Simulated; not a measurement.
# KCdF₃ seen along its three axes

KCdF₃, tetragonal, space group I4/mcm (No. 140), with a = 6.048 Å and c = 8.860 Å. The picture shows the structure after relaxing cell and atoms with PBEsol.

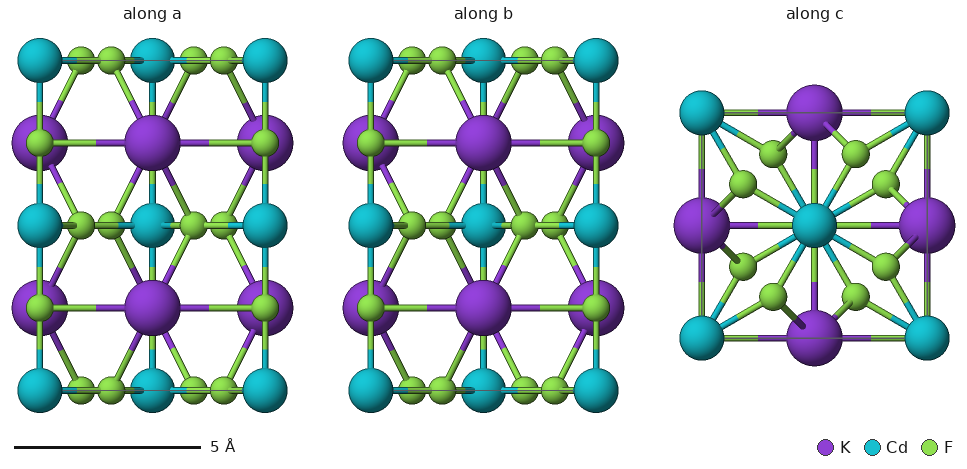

Down c the outline of the cell is a square, 6.05 Å on a side. The other two views show the cell's height c = 8.86 Å.

Atoms that lie behind one another merge in such a view: the 45 balls drawn show at 27 places down a, 27 places down b and 17 places down c.

The run says nothing on whether this crystal structure is the stable one.

Run time: 43 s on 4 threads of Arm Neoverse V1, shared host (cell relaxation, PBEsol, KCdF3, 10 atoms, k-mesh 6×6×6, cutoff 420 eV).
